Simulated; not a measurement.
# Carriers in BaTiO3

Aim: where do the bands of BaTiO3 have their extrema, how heavy are electrons and holes, and what Seebeck coefficient follows?

Calculated with an electronic-structure code; DFT PBEsol, scalar-relativistic, plane waves, PAW; PAW set soft_1.

The database entry behind the starting cell differs from later determinations by our own check (c/a about 0.6 % short), so it need not match the best structure at ambient conditions.

## 1. Set-up

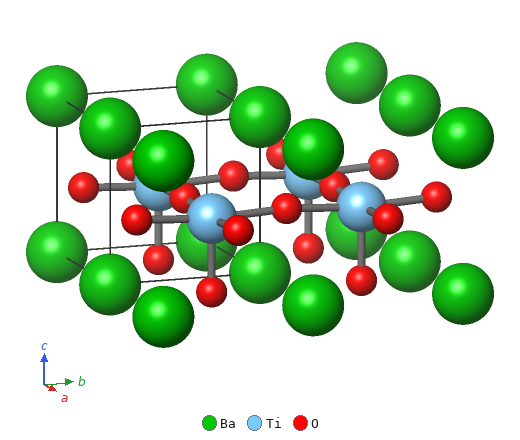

The starting structure, seen slightly off an axis (barium green, titanium blue, oxygen red). 2×2×1 cells are drawn. Some periodic images of atoms are drawn too.

## 2. A first look on a coarse mesh

A coarse mesh with broad smearing shows cheaply whether there is a gap and how far the cell is from rest. The later settings follow from it.

input.yaml

```yaml
crystal:
  lattice:
    - [3.9998, 0.0, 0.0]
    - [0.0, 3.9998, 0.0]
    - [0.0, 0.0, 4.018]
  atoms:
    - { symbol: Ba, position: [0.0, 0.0, 0.0] }
    - { symbol: Ti, position: [0.5, 0.5, 0.49] }
    - { symbol: O, position: [0.5, 0.5, 0.019] }
    - { symbol: O, position: [0.5, 0.0, 0.517] }
    - { symbol: O, position: [0.0, 0.5, 0.517] }
kpoints:
  mp_grid: { grid: [4, 4, 4] }
hamiltonian:
  xc: pbesol
  pseudopotentials: { kind: paw, paw: { folder: soft_1 }, xc_functional: pbe }
scf:
  occupations: { method: gaussian, width: 0.1 }
output:
  forces: true
  stress: true
  eigenvalues: true
basis:
  ecutwfc: 600.0
```

On the command line:

```sh
> dft run input.yaml --threads 4 --pin off --max-ram 16384MiB --backend cpu --events-out ev --progress --plain --runs-dir out
```

Numbers of over 12 decimals in the logs are rounded to 6 here.

The program printed:

```text
Engine: dft, aarch64-unknown-linux-gnu
Pseudopotentials: kind: paw
Pseudopotential: Ba, paw, valence charge 10, recommended cutoff 420 eV (normal), soft_1/Ba.paw
Pseudopotential: Ti, paw, valence charge 12, recommended cutoff 420 eV (normal), soft_1/Ti.paw
Pseudopotential: O, paw, valence charge 6, recommended cutoff 420 eV (normal), soft_1/O.paw
Functional definition: PBEsol
  exchange = pbesol_x
  correlation = pbesol_c
Crystal: 5 atoms, lattice volume = 64.282 Å³
Basis set: ecut = 600 eV, 2105 PW (Γ), exchange–correlation on 64×64×72 points (8 copies of the dense FFT grid, shifted against one another)
Bands: 25, of which v1, the nominal top of the filled ones, is band 20 counted from 1 (19 counted from 0)
Symmetry: 8 space group operations
Space group: P4mm (ITA 99), of the structure as read, at distance tolerance 4.0e-5 Å
k-points: 18 of 64 (time reversal used)
Non-local potential: Ba, projectors of the file, l = 0: 3, l = 1: 2, l = 2: 2, l = 3: 2
Non-local potential: Ti, projectors of the file, l = 0: 3, l = 1: 2, l = 2: 3, l = 3: 1
Non-local potential: O, projectors of the file, l = 0: 2, l = 1: 2, l = 2: 1
PAW form: soft (Blöchl's): semilocal exchange-correlation on the pseudo side does not see the compensation charge
PAW frozen core: Ba, regenerated for the run's functional, and the local potential with it (the file was generated under x = pbe(κ = 0.804, μ = 0.219515), c = pbe(β = 0.066725))
PAW frozen core: Ti, regenerated for the run's functional, and the local potential with it (the file was generated under x = pbe(κ = 0.804, μ = 0.219515), c = pbe(β = 0.066725))
PAW frozen core: O, regenerated for the run's functional, and the local potential with it (the file was generated under x = pbe(κ = 0.804, μ = 0.219515), c = pbe(β = 0.066725))
PAW one-centre angular grid: Ba, 194 points (default); XC on 64 Gauss nodes
PAW one-centre angular grid: Ti, 590 points (default); XC on 64 Gauss nodes
PAW one-centre angular grid: O, 110 points (default); XC on 64 Gauss nodes
Initial density: superposition of atomic densities (chi_scale 0.1, normalization cell, long waves kept (reshape's long-wave potential 0.00 eV rms))
Initial wavefunctions: pseudopotential atomic-orbital guess
Functional: x = pbesol(κ = 0.804, μ = 0.123457), c = pbesol(β = 0.046)
SCF iter   1: F=—  HF=-10028.098994 eV  |F-HF|=—  |Δ(HF+E_count)|=         —  Δρ=5.72e-2  dr2=2.17e0  ethr=3.10e-3  ⟨swp⟩=6.9  Hψ=2149  notcnv=0
preconditioner: auto → Resta (q_TF=auto, 2.521 Å⁻¹)  ε∞=5.9  [insulator: Δε(μ)=2.139 eV  Ē_g=11.504 eV  σ=0.100 eV  W_gap=1.00  n_scr=18 (ndim 8)  ℏωp=25.4 eV  f_vac=0.000  D(μ)=0.00/eV (n_scr^D=0)  ε∞_Penn≈5.9]
SCF iter   2: F=—  HF=-10027.727086 eV  |F-HF|=—  |Δ(HF+E_count)|=   3.72e-1  Δρ=2.60e-2  dr2=6.64e-1  ethr=3.10e-3  ⟨swp⟩=2.2  Hψ=807  notcnv=0  defer=18
SCF iter   3: F=—  HF=-10027.633038 eV  |F-HF|=—  |Δ(HF+E_count)|=   9.40e-2  Δρ=8.20e-3  dr2=7.01e-2  ethr=1.66e-3  ⟨swp⟩=2.3  Hψ=745  notcnv=0  defer=18
SCF iter   4: F=—  HF=-10027.619412 eV  |F-HF|=—  |Δ(HF+E_count)|=   1.36e-2  Δρ=1.84e-3  dr2=1.62e-3  ethr=1.75e-4  ⟨swp⟩=2.2  Hψ=782  notcnv=0  defer=18
SCF iter   5: F=—  HF=-10027.619910 eV  |F-HF|=—  |Δ(HF+E_count)|=   4.97e-4  Δρ=3.69e-4  dr2=7.91e-5  ethr=4.06e-6  ⟨swp⟩=2.9  Hψ=937  notcnv=0  defer=18
SCF iter   6: F=—  HF=-10027.619968 eV  |F-HF|=—  |Δ(HF+E_count)|=   5.85e-5  Δρ=6.58e-5  dr2=2.45e-6  ethr=1.98e-7  ⟨swp⟩=2.1  Hψ=645  notcnv=0  defer=18
SCF iter   7: F=-10027.619969 eV  HF=-10027.619969 eV  |F-HF|=2.20e-8  |Δ(HF+E_count)|=   7.70e-7  Δρ=1.40e-5  dr2=9.53e-8  ethr=2.50e-10  ⟨swp⟩=8.9  Hψ=2431  notcnv=0
SCF 1 converged in 7 iterations: F = -10027.619969 eV  dr2 = 9.53e-8
  greatest PAW one-centre occupation: 0.998 electrons in one spin orbital (limit 2), on the Ti atom at site 1 (counted from 0), in its partial waves of l = 0
SCF converged after 7 iterations
Free energy (F): -10027.619969 eV
Harris-Foulkes:  -10027.619969 eV  (|F-HF|=2.20e-8)
Internal energy: -10027.619969 eV  (E = F + TS)
E sigma→0 (E₀):  -10027.619969 eV
Fermi energy:    11.017179 eV
--- Per-component energies (eV) ---
  E_band       = -146.550512
  E_kinetic    = 943.039648
  E_local      = -2177.228696  (includes V_loc(G=0)·N_el)
  E_nonlocal   = 310.782328
  E_hartree    = 833.530540
  E_xc         = -526.874420
  E_vxc        = -549.336920  (∫ρ·V_xc dr)
  E_paw        = -6594.888671  (= ΣΔE_a)
  E_vpaw       = -340.870147  (= ΣTr[D̂ρ^β])
  E_aug_tail   = 0.000555  (compensation charges beyond the density's cutoff)
  E_ewald      = -2816.377938
  E_core_change = 0.396686  (= ΣΔE_core)
  E_smearing   = -0.000000  (= −TS)
  E_closure    = -0.000000  (closes the sum)
  Σ components = -10027.619969   (vs F -10027.619969, Δ=0.00e0)
--- Forces (eV/Å), atoms counted from 1 ---
  atom   1  Ba     0.00000000     0.00000000     0.01830337
  atom   2  Ti    -0.00000000     0.00000000    -0.25696991
  atom   3  O      0.00000000     0.00000000     0.38447478
  atom   4  O     -0.00000000    -0.00000000    -0.07288695
  atom   5  O     -0.00000000    -0.00000000    -0.07288695
  max |Σ_I F_I| component: 3.43e-5 eV/Å
--- Stress (GPa, compression-positive) ---
       -4.128130       0.000000       0.000000
        0.000000      -4.128130       0.000000
        0.000000       0.000000      -3.172833
  P = ⅓ Tr σ = -3.8097 GPa (-38.097 kbar)
--- Band table (eV; the first three rows and the last of 18) ---
  k-point 0: bands = [... 16 lower, 8.9538, 9.8670, 9.8765, 9.8765, 11.9106, 12.1275, 12.1275, 14.1801, ... 1 higher]
  k-point 1: bands = [... 16 lower, 8.5384, 8.8669, 9.6486, 9.6486, 11.9753, 12.9783, 12.9783, 14.1790, ... 1 higher]
  k-point 2: bands = [... 16 lower, 8.1877, 8.1890, 9.4560, 9.4560, 12.0427, 13.7142, 13.7142, 14.1800, ... 1 higher]
  k-point 17: bands = [... 16 lower, 7.7554, 10.0420, 10.0420, 10.1237, 14.3373, 14.3374, 14.3374, 16.6872, ... 1 higher]
```

Run time: 1.3 s. Hardware: 4 threads of Arm Neoverse V2, shared host; peak memory 0.36 GiB.

A gap read on the k-mesh alone can miss the band edges.

Numbers from this step:

```
free energy                         : -10027.6200 eV
pressure                            : -3.810 GPa
energy per atom                     : -2005.5240 eV
volume per atom                     : 12.86 Å³/atom
VBM k                               : -0.5, -0.5, -0.5
CBM k                               : 0, 0, 0
gap on the ground-state mesh        : 1.787 eV
direct gap on the ground-state mesh : 2.034 eV
```

Force by atom:

```tsv
atom	x (eV/Å)	y (eV/Å)	z (eV/Å)	size
Ba1	0.000	0.000	0.018	0.018
Ti2	0.000	0.000	-0.257	0.257
O3	0.000	0.000	0.384	0.384
O4	0.000	0.000	-0.073	0.073
O5	0.000	0.000	-0.073	0.073
```

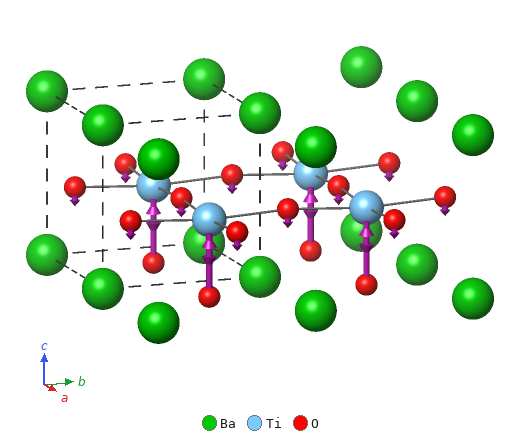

Force as arrows, the longest 0.384 eV/Å. 2×2×1 cells are drawn. Some periodic images of atoms are drawn too.

The cell starts stretched (-3.8 GPa), and the mesh shows a gap of 1.79 eV.

## 3. Relaxation

Gaps and masses hang on the geometry, which is therefore relaxed at this level first.

input.yaml, the sections that differ from step 2:

```yaml
kpoints:
  mp_grid: { grid: [6, 6, 6] }
scf:
  occupations: { method: gaussian, width: 0.02 }
relax:
  adjacent_minimum: "off"
  f_tol: 0.005
  max_steps: 80
  cell: { stress_tol: 0.05 }
# crystal, hamiltonian, output, basis: as in step 2
```

The program printed:

```text
[...]
Crystal: 5 atoms, lattice volume = 64.282 Å³
Basis set: ecut = 600 eV, 2105 PW (Γ), exchange–correlation on 64×64×72 points (8 copies of the dense FFT grid, shifted against one another)
Bands: 25, of which v1, the nominal top of the filled ones, is band 20 counted from 1 (19 counted from 0)
Symmetry: 8 space group operations
[...]
k-points: 40 of 216 (time reversal used)
[...]
SCF iter   1: F=—  HF=-10028.107175 eV  |F-HF|=—  |Δ(HF+E_count)|=         —  Δρ=5.73e-2  dr2=2.17e0  ethr=3.10e-3  ⟨swp⟩=7.9  Hψ=5051  notcnv=0
[...]
SCF iter   7: F=-10027.629760 eV  HF=-10027.629760 eV  |F-HF|=5.07e-9  |Δ(HF+E_count)|=   6.57e-7  Δρ=1.29e-5  dr2=8.00e-8  ethr=2.50e-10  ⟨swp⟩=9.5  Hψ=5328  notcnv=0
SCF 1 converged in 7 iterations: F = -10027.629760 eV  dr2 = 8.00e-8
[...]
relax step   1: F+E_penalty+E_count = -10027.62976048 eV  Δ(F+E_penalty+E_count) = +0.000e0 eV  max|allowed force component| = 3.539e-1 eV/Å  Δτ_max = 0.0000 Å  P = -3.829 GPa  Ω = 64.282 Å³  (7 SCF iters, dr2 threshold 1.00e-7 eV, accepted)
Crystal: 5 atoms, lattice volume = 62.831 Å³
Basis set: ecut = 600 eV, 2103 PW (Γ), exchange–correlation on 64×64×72 points (8 copies of the dense FFT grid, shifted against one another)
[...]
iter 1 solved again at ethr=9.61e-6 eV; its pass at ethr=3.10e-3 eV (dr2=3.84e-3 eV) is discarded
[...]
SCF iter   6: F=-10027.649642 eV  HF=-10027.649642 eV  |F-HF|=7.28e-12  |Δ(HF+E_count)|=   1.39e-8  Δρ=1.36e-6  dr2=1.42e-9  ethr=7.03e-11  ⟨swp⟩=2.0  Hψ=3068  notcnv=0
SCF 2 converged in 6 iterations: F = -10027.649642 eV  dr2 = 1.42e-9
relax step   2: F+E_penalty+E_count = -10027.64964246 eV  Δ(F+E_penalty+E_count) = -1.988e-2 eV  max|allowed force component| = 1.230e-1 eV/Å  Δτ_max = 0.0100 Å  P = +0.112 GPa  Ω = 62.831 Å³  energy of the carried Pulay correction = +1.101e-4 eV  (6 SCF iters, dr2 threshold 5.00e-7 eV, accepted)
Crystal: 5 atoms, lattice volume = 62.888 Å³
[...]
SCF iter   6: F=-10027.650071 eV  HF=-10027.650071 eV  |F-HF|=4.93e-10  |Δ(HF+E_count)|=   2.72e-9  Δρ=1.44e-6  dr2=1.03e-9  ethr=1.71e-11  ⟨swp⟩=1.1  Hψ=2802  notcnv=0
SCF 3 converged in 6 iterations: F = -10027.650071 eV  dr2 = 1.03e-9
relax step   3: F+E_penalty+E_count = -10027.65007115 eV  Δ(F+E_penalty+E_count) = -4.287e-4 eV  max|allowed force component| = 1.495e-1 eV/Å  Δτ_max = 0.0080 Å  P = +0.044 GPa  Ω = 62.888 Å³  energy of the carried Pulay correction = +1.057e-4 eV  (6 SCF iters, dr2 threshold 5.00e-7 eV, accepted)
[...]
relax step   4: F+E_penalty+E_count = -10027.65067305 eV  Δ(F+E_penalty+E_count) = -6.019e-4 eV  max|allowed force component| = 1.378e-1 eV/Å  Δτ_max = 0.0030 Å  P = -0.000 GPa  Ω = 62.921 Å³  energy of the carried Pulay correction = +1.032e-4 eV  (6 SCF iters, dr2 threshold 5.00e-7 eV, accepted)
[...]
relax step   5: F+E_penalty+E_count = -10027.65215056 eV  Δ(F+E_penalty+E_count) = -1.478e-3 eV  max|allowed force component| = 1.004e-1 eV/Å  Δτ_max = 0.0110 Å  P = -0.109 GPa  Ω = 63.068 Å³  energy of the carried Pulay correction = +9.196e-5 eV  (6 SCF iters, dr2 threshold 5.00e-7 eV, accepted)
[...]
relax step   6: F+E_penalty+E_count = -10027.65423259 eV  Δ(F+E_penalty+E_count) = -2.082e-3 eV  max|allowed force component| = 1.233e-2 eV/Å  Δτ_max = 0.0186 Å  P = +0.019 GPa  Ω = 63.259 Å³  energy of the carried Pulay correction = +7.733e-5 eV  (6 SCF iters, dr2 threshold 5.00e-7 eV, accepted)
[...]
relax step   7: F+E_penalty+E_count = -10027.65427084 eV  Δ(F+E_penalty+E_count) = -3.826e-5 eV  max|allowed force component| = 2.249e-3 eV/Å  Δτ_max = 0.0013 Å  P = -0.024 GPa  Ω = 63.291 Å³  energy of the carried Pulay correction = +7.490e-5 eV  (6 SCF iters, dr2 threshold 5.09e-8 eV, accepted)
[...]
SCF iter   8: F=-10027.654204 eV  HF=-10027.654204 eV  |F-HF|=3.64e-12  |Δ(HF+E_count)|=    0.00e0  Δρ=7.01e-9  dr2=1.14e-14  ethr=1.00e-12  ⟨swp⟩=1.1  Hψ=2164  notcnv=0
SCF 8 converged in 8 iterations: F = -10027.654204 eV  dr2 = 1.14e-14
relax step   8: F+E_penalty+E_count = -10027.65420354 eV  Δ(F+E_penalty+E_count) = +6.730e-5 eV  max|allowed force component| = 2.228e-3 eV/Å  Δτ_max = 0.0000 Å  P = -0.025 GPa  Ω = 63.291 Å³  stress off target by 3.11e-2 GPa  SCF on the basis re-selected at this cell (its energy is not comparable with the rows above)  (8 SCF iters)
basis re-selected at this cell: Δ(F+E_penalty+E_count) = +6.730e-5 eV, ΔP = -0.001 GPa vs the last step (what re-selecting the basis moved, of the pressure what is left beyond the Pulay correction that the steps carried, after the strain that the cell walked since its last selection, with what the two solves' SCF thresholds leave and, on support functions, any second-order correction that the steps lacked; it is no m [...]
SCF converged after 8 iterations
Free energy (F): -10027.654204 eV
[...]
Internal energy: -10027.654204 eV  (E = F + TS)
E sigma→0 (E₀):  -10027.654204 eV
Fermi energy:    11.339467 eV
[...]
--- Forces (eV/Å), atoms counted from 1 ---
  atom   1  Ba     0.00000000     0.00000000     0.00004104
  atom   2  Ti     0.00000000     0.00000000    -0.00222838
  atom   3  O     -0.00000000     0.00000000    -0.00129053
  atom   4  O     -0.00000000    -0.00000000     0.00173901
  atom   5  O      0.00000000     0.00000000     0.00173901
  max |Σ_I F_I| component: 1.56e-7 eV/Å
--- Stress (GPa, compression-positive) ---
       -0.021530      -0.000000       0.000000
       -0.000000      -0.021530       0.000000
        0.000000       0.000000      -0.031131
  P = ⅓ Tr σ = -0.0247 GPa (-0.247 kbar)
--- Band table (eV; the first three rows and the last of 40) ---
  k-point 0: bands = [... 16 lower, 9.1227, 9.9585, 10.0469, 10.0469, 12.2660, 12.6442, 12.6442, 14.6955, ... 1 higher]
  k-point 1: bands = [... 16 lower, 8.9102, 9.4541, 9.9664, 9.9664, 12.2972, 13.0329, 13.0329, 14.6920, ... 1 higher]
  k-point 2: bands = [... 16 lower, 8.5408, 8.7085, 9.8047, 9.8047, 12.3614, 13.7430, 13.7430, 14.6914, ... 1 higher]
  k-point 39: bands = [... 16 lower, 7.9741, 10.1903, 10.1903, 10.4129, 14.7291, 14.7291, 14.7791, 16.9207, ... 1 higher]
--- Relaxed structure (7 steps of the walk, 7 accepted, 1 SCFs on fresh bases) ---
  F+E_penalty+E_count = -10027.65420354 eV   max|allowed force component| = 2.228e-3 eV/Å   (the final SCF, on the basis selected at the relaxed cell)
  cell:  # Å, volume = 63.2911 Å³
    - [3.955590, 0, 1.5438298513637367e-18]
    - [0, 3.955590, 0]
    - [1.5508546284262904e-18, 0, 4.045015]
  atoms:
    - { symbol: Ba, position: [-3.828443439548525e-19, 0, -0.00196156] }
    - { symbol: Ti, position: [0.5, 0.5, 0.482808] }
    - { symbol: O, position: [0.5, 0.5, 0.027888] }
    - { symbol: O, position: [0.5, 0, 0.517133] }
    - { symbol: O, position: [0, 0.5, 0.517133] }
```

It took 21 s on 4 threads; peak memory 0.46 GiB.

Step by step:

```tsv
step	energy less that of the first step (eV)	largest force component (eV/Å)	pressure (GPa)	volume (Å³)
1	0.0000	0.3539	-3.83	64.28
2	-0.0199	0.1230	0.11	62.83
3	-0.0203	0.1495	0.04	62.89
4	-0.0209	0.1378	0.00	62.92
5	-0.0224	0.1004	-0.11	63.07
6	-0.0245	0.0123	0.02	63.26
7	-0.0245	0.0022	-0.02	63.29
8*	-0.0244	0.0022	-0.02	63.29
```

Relaxation steps marked * repeat the geometry before them on a plane-wave basis chosen anew for their cell, so energy and pressure can jump there.

Forces are held to the 8 operations that the run works with; a distortion that breaks them can't arise in this run.

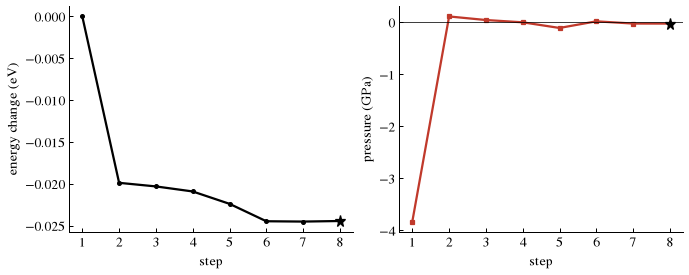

Energy and pressure along the relaxation. Stars mark steps on a basis chosen anew.

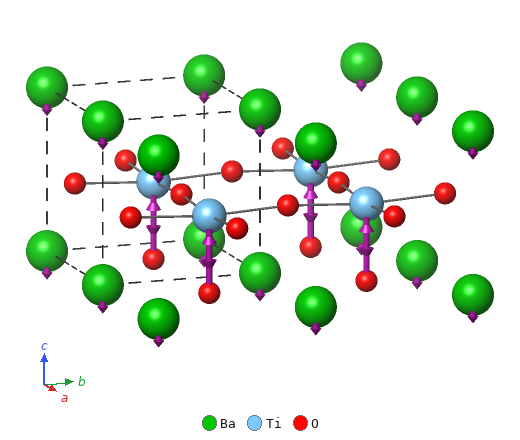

Displacements in the relaxation, exaggerated, measured against the changing cell; the longest in the cell stands for 0.04 Å. 2×2×1 cells are drawn. Some periodic images of atoms are drawn too.

```tsv
conventional cell, symmetrised	before	after	change
a (Å)	4.000	3.956	-1.1 %
b (Å)	4.000	3.956	-1.1 %
c (Å)	4.018	4.045	+0.7 %
volume (Å³/atom)	12.86	12.66	-1.5 %
```

The atoms that moved most (Å, as changes of fractional coordinates times the final cell):

```tsv
atom	dx	dy	dz	length
O3	0.000	0.000	0.036	0.036
Ti2	0.000	0.000	-0.029	0.029
Ba1	0.000	0.000	-0.008	0.008
```

The relaxed structure:

```xyz
5
Lattice="3.9556 0.0000 0.0000 0.0000 3.9556 0.0000 0.0000 0.0000 4.0450" Properties=species:S:1:pos:R:3 pbc="T T T"
Ba    0.0000    0.0000   -0.0079
Ti    1.9778    1.9778    1.9530
O     1.9778    1.9778    0.1128
O     1.9778    0.0000    2.0918
O     0.0000    1.9778    2.0918
```

Numbers from this step:

- free energy: -10027.6542 eV
- pressure: -0.02473 GPa
- energy per atom: -2005.5308 eV
- volume per atom: 12.66 Å³/atom
- gap on the ground-state mesh: 1.853 eV
- direct gap on the ground-state mesh: 2.219 eV

The relaxation ends with a largest force component of 0.0022 eV/Å and a pressure of -0.02 GPa.

## 4. Tighter thresholds

The runs that follow take small differences, which need a base closer to rest than an ordinary relaxation gives.

input.yaml, the sections that differ from step 3:

```yaml
crystal:
  lattice:
    - [3.9555904, 0.0, 0.0]
    - [0.0, 3.9555904, 0.0]
    - [0.0, 0.0, 4.0450153883]
  atoms:
    - { symbol: Ba, position: [0.0, 0.0, -0.0019615632] }
    - { symbol: Ti, position: [0.5, 0.5, 0.482808498] }
    - { symbol: O, position: [0.5, 0.5, 0.0278878893] }
    - { symbol: O, position: [0.5, 0.0, 0.5171325879] }
    - { symbol: O, position: [0.0, 0.5, 0.5171325879] }
scf:
  occupations: { method: fixed }
relax:
  adjacent_minimum: "off"
  f_tol: 0.001
  max_steps: 60
  cell: { stress_tol: 0.01 }
# kpoints, hamiltonian, output, basis: as in step 3
```

The program printed:

```text
[...]
Crystal: 5 atoms, lattice volume = 63.291 Å³
Basis set: ecut = 600 eV, 2113 PW (Γ), exchange–correlation on 64×64×72 points (8 copies of the dense FFT grid, shifted against one another)
Bands: 25, of which v1, the nominal top of the filled ones, is band 20 counted from 1 (19 counted from 0)
Symmetry: 8 space group operations
[...]
k-points: 40 of 216 (time reversal used)
[...]
--- Relaxed structure (4 steps of the walk, 4 accepted, 1 SCFs on fresh bases) ---
[...]
cell:  # Å, volume = 63.2808 Å³
    - [3.955450, 0, 0]
    - [0.0, 3.955450, 0.0]
    - [0, 0.0, 4.044641]
  atoms:
    - { symbol: Ba, position: [0, 0, -0.00197101] }
    - { symbol: Ti, position: [0.5, 0.5, 0.482787] }
    - { symbol: O, position: [0.5, 0.5, 0.027837] }
    - { symbol: O, position: [0.5, 0, 0.517174] }
    - { symbol: O, position: [0, 0.5, 0.517174] }
[key lines of the parts left out:]
SCF converged after 6 iterations
Free energy (F): -10027.654205 eV
Fermi energy:    10.415040 eV
P = ⅓ Tr σ = 0.0000 GPa (0.000 kbar)
```

The job ended after 13 s (4 threads; peak memory 0.45 GiB; 49 s of CPU time).

Little changed from the start: no atom moved by 0.005 Å and no cell edge by 0.1 %.

This step gave:

- pressure: 3.75e-5 GPa

(Continued in part 2 of 3.)

[Launcher and loader lines and one remark on files are left out of these logs.]

[Logs are printed without paths, hosts, clocks, repeated set-up lines and the standing remarks that a program may print on its own settings, such as how far it seeks lower states.]

[Hosts, paths, dates, database ids (printed as entryN), source tags and the programs' standing remarks are cut or masked in the printed files.]
